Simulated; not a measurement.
# Sr4Si: from a guess to a relaxed structure, part 3 of 3

Where does this trial cell of Sr4Si go when cell and atoms are let free?

DFT PBE, scalar-relativistic, plane waves, PAW. The steps go on from the part before.

### Step 4. Final relaxation

The end of the coarse run is made exact in the group found at a tolerance of 0.06 Å and reduced to its primitive cell.

input.yaml

```yaml
crystal:
  lattice:
    - [-3.7831610381, 3.7831610381, 3.7831610381]
    - [3.7831610381, -3.7831610381, 3.7831610381]
    - [3.7831610381, 3.7831610381, -3.7831610381]
  atoms:
    - { symbol: Sr, position: [0.0, 0.0, 0.5] }
    - { symbol: Sr, position: [0.0, 0.5, 0.0] }
    - { symbol: Sr, position: [0.5, 0.0, 0.0] }
    - { symbol: Sr, position: [0.5, 0.5, 0.5] }
    - { symbol: Si, position: [0.0, 0.0, 0.0] }
basis:
  ecutwfc: 420
kpoints:
  mp_grid: { grid: [8, 8, 8] }
hamiltonian:
  xc: pbe
scf:
  occupations: { method: gaussian, width: 0.1 }
output:
  forces: true
  stress: true
  eigenvalues: true
  write_density: true
  write_potential: true
  elf: true
  volumetric_format: npy
relax:
  adjacent_minimum: "off"
  f_tol: 0.01
  max_steps: 80
  cell: { stress_tol: 0.05 }
```

Started as:

```
> dft run input.yaml --threads 1 --pin off --max-ram 2048MiB --backend cpu --events-out ev --progress --plain --runs-dir out
```

Log, shortened:

```text
Warning: RAYON_NUM_THREADS=1 ignored (pool sized by the plan → 1); use --threads N
[...]
Pseudopotentials: kind: paw
Pseudopotential: Sr, paw, valence charge 10, recommended cutoff 420 eV (normal), Sr.paw
Pseudopotential: Si, paw, valence charge 4, recommended cutoff 420 eV (normal), Si.paw
Functional definition: PBE
[...]
Crystal: 5 atoms, lattice volume = 216.583 Å³
[...]
  cell:  # Å, volume = 217.1797 Å³
    - [-3.7866316676604423, 3.7866316676604423, 3.7866316676604423]
    - [3.7866316676604423, -3.7866316676604423, 3.7866316676604423]
    - [3.7866316676604423, 3.7866316676604423, -3.7866316676604423]
  atoms:
    - { symbol: Sr, position: [0.0, 0.0, 0.5] }
    - { symbol: Sr, position: [0.0, 0.5, 0.0] }
    - { symbol: Sr, position: [0.5, 0.0, 0.0] }
    - { symbol: Sr, position: [0.5, 0.5, 0.5] }
    - { symbol: Si, position: [-6.734698302829513e-36, 7.530135110250323e-36, 8.325571917671131e-36] }
```

Run time: 14 s. Hardware: 1 thread of Intel Xeon 6975P-C (Granite Rapids), shared host; peak memory 0.53 GiB.

Relaxation path:

```
step  E - E(step 1) (eV/cell)  largest force component (eV/Å)  pressure (GPa)  volume (Å³)
   1                   0.0000                          0.0000            0.08       216.58
   2                  -0.0002                          0.0000            0.03       217.18
   3                  -0.0002                          0.0000            0.03       217.18
```

Step 1 is the start. Step 3 repeats the geometry before it on a plane-wave basis chosen anew for that cell, so its energy need not be comparable with the rows above.

Lengths and angles in the start's conventional setting:

|  | before | after | change |
| --- | --- | --- | --- |
| a (Å) | 7.566 | 7.573 | +0.1 % |
| b (Å) | 7.566 | 7.573 | +0.1 % |
| c (Å) | 7.566 | 7.573 | +0.1 % |
| volume (Å³/atom) | 43.32 | 43.44 | +0.3 % |
| shortest distance (Å) | 3.276 | 3.279 | +0.1 % |
| space group (0.01 Å) | Im-3m | Im-3m | same |

The run keeps the 48 symmetry operations of the start, so it could not have lowered the symmetry.

Axes a, b and c in the maps are those of this run's conventional cell (a, b, c = 7.573, 7.573, 7.573 Å).

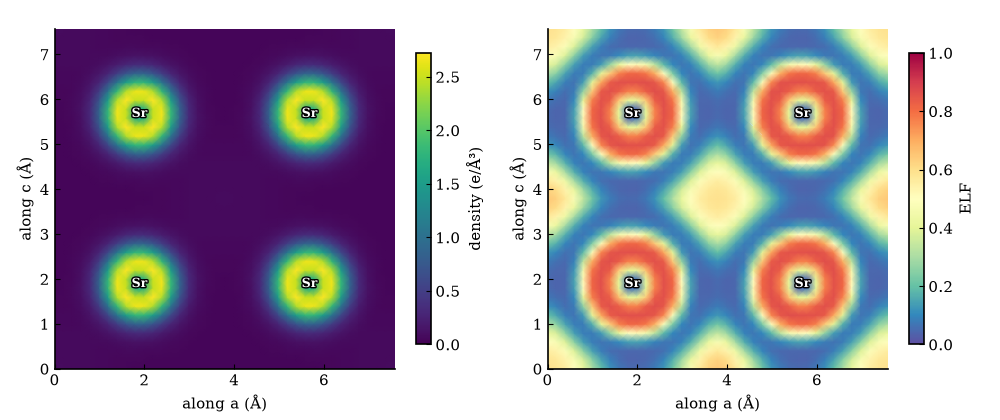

Density (left) and ELF (right) in a lattice plane of the grid's cell (edges 7.57 and 7.57 Å, at 0.250 of the third edge), which holds Sr. Only atoms in the plane are labelled. Both are smooth fields of the valence electrons: close to the nuclei they are not physical.

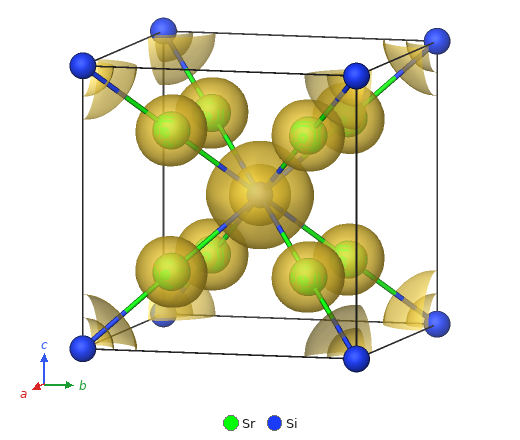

Surface of ELF = 0.76, drawn in one cell.

Outside the cores ELF peaks at 0.82 in the shell around Si, 1.1 Å from Si; 0.82 beside Si, off the lines to its neighbours, 1.1 Å from Si; 0.65 between the atoms, 2.8 Å from Sr.

### Step 5. Variant: occupations.method cold, occupations.width 0.01, n_extra_bands 4

input.yaml

```yaml
crystal:
  lattice:
    - [-3.7866316677, 3.7866316677, 3.7866316677]
    - [3.7866316677, -3.7866316677, 3.7866316677]
    - [3.7866316677, 3.7866316677, -3.7866316677]
  atoms:
    - { symbol: Sr, position: [0.0, 0.0, 0.5] }
    - { symbol: Sr, position: [0.0, 0.5, 0.0] }
    - { symbol: Sr, position: [0.5, 0.0, 0.0] }
    - { symbol: Sr, position: [0.5, 0.5, 0.5] }
    - { symbol: Si, position: [0.0, 0.0, 0.0] }
basis:
  ecutwfc: 420
kpoints:
  mp_grid: { grid: [8, 8, 8] }
hamiltonian:
  xc: pbe
scf:
  occupations: { method: cold, width: 0.01 }
  n_extra_bands: 4
output:
  forces: true
  eigenvalues: true
  stress: true
```

Started as:

```
> dft run input.yaml --threads 1 --pin off --max-ram 2048MiB --backend cpu --events-out ev --progress --plain --runs-dir out
```

Log, shortened:

```text
Warning: RAYON_NUM_THREADS=1 ignored (pool sized by the plan → 1); use --threads N
scf.n_extra_bands = 4 over 22 filled bands (N_el = 44.0): the run solves 26 bands
[...]
[... 4 set-up lines as earlier in the session ...]
[...]
Crystal: 5 atoms, lattice volume = 217.180 Å³
[...]
  atom   2  Sr    -0.00000000     0.00000000     0.00000000
  atom   3  Sr    -0.00000000     0.00000000     0.00000000
  atom   4  Sr    -0.00000000     0.00000000     0.00000000
  atom   5  Si    -0.00000000    -0.00000000     0.00000000
[...]
--- Stress (GPa, compression-positive) ---
        0.013403       0.000000      -0.000000
       -0.000000       0.013403      -0.000000
        0.000000      -0.000000       0.013403
  P = ⅓ Tr σ = 0.0134 GPa (0.134 kbar)
--- Band table (eV; the first three rows and the last of 29) ---
[... band rows left out ...]
[...]
```

It took 4.1 s on 1 thread of Intel Xeon 6975P-C (Granite Rapids), shared host; peak memory 0.5 GiB.

```
    run     ending        energy change  pressure (GPa)  gap (eV)  force (eV/Å)  cycles   time
 step 4  converged                    0             0.0      0.00          0.00       -   14 s
variant  converged  -0.1 meV/atom (σ→0)             0.0      0.00          0.00       6  4.1 s
```

Changing the smearing and band count leaves the energy as it was (-0.1 meV/atom).

### Step 6. Results

This closing draws on all 3 parts. Changes of volume or cell count from the first structure of part 1.

| quantity | value |
| --- | --- |
| symmetry at the end (tolerance 0.05 Å) | space group Im-3m (No. 229) |
| conventional cell | a = 7.573 Å, b = 7.573 Å, c = 7.573 Å, α = 90.00°, β = 90.00°, γ = 90.00° |
| volume | 43.44 Å³/atom |
| energy over the elements | +0.01 eV/atom |
| gap on the mesh | none (metal) |

In words: The space group Im-3m (No. 229) is kept, and the volume per atom grows by 55.5 % from the first guess. The formation energy of this structure is too near zero to say whether it is bound against the elements. No finished test with a distortion of lower symmetry is shown, so the end may be a saddle point.
